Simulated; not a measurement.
# Light absorbed by a sheet of Bi₂Se₂S

A sheet of Bi₂Se₂S, a = 4.144 Å in the plane. Its cell was built from a single layer of Bi₂Te₂S, with all Te replaced by Se. The response was computed with PBE and spin–orbit coupling, for independent particles, on a mesh of 12 × 12 × 1 k-points, with Gaussian lines of 0.17 eV full width. The curve is for a free sheet in a vacuum, with light falling on it at a right angle.

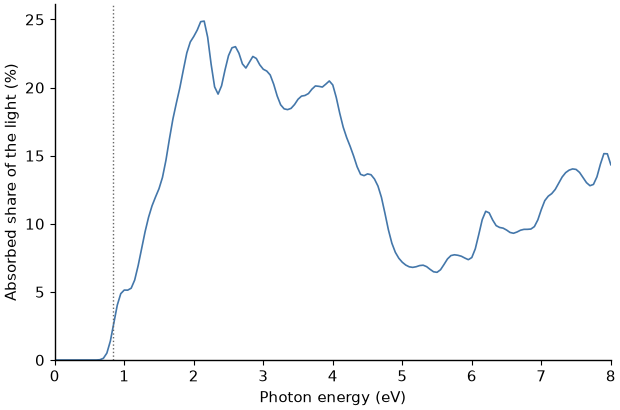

The dotted line marks the smallest vertical gap on the mesh, 0.84 eV. In the range drawn absorption is strongest at 2.1 eV, where the sheet takes up 24.9 % of the light.

The attraction between electron and hole, which binds excitons especially strongly in sheets, is left out. Local fields are left out too. The smallest gap of all, 0.47 eV on the mesh, is indirect; the weak absorption that sets in there needs phonons and is missing here. PBE as a rule gives too small a gap, which the missing attraction, strong in sheets, offsets in part. Whether the sheet is stable in this form isn't tested.

Run time: 25 min on 4 threads of Intel Xeon Platinum 8375C at 2.90GHz (Ice Lake), shared host (SCF and optical response, PBE, spin-orbit, Bi2Se2S, 5 atoms, k-mesh 8×8×1, cutoff 420 eV, dense mesh 12×12×1).
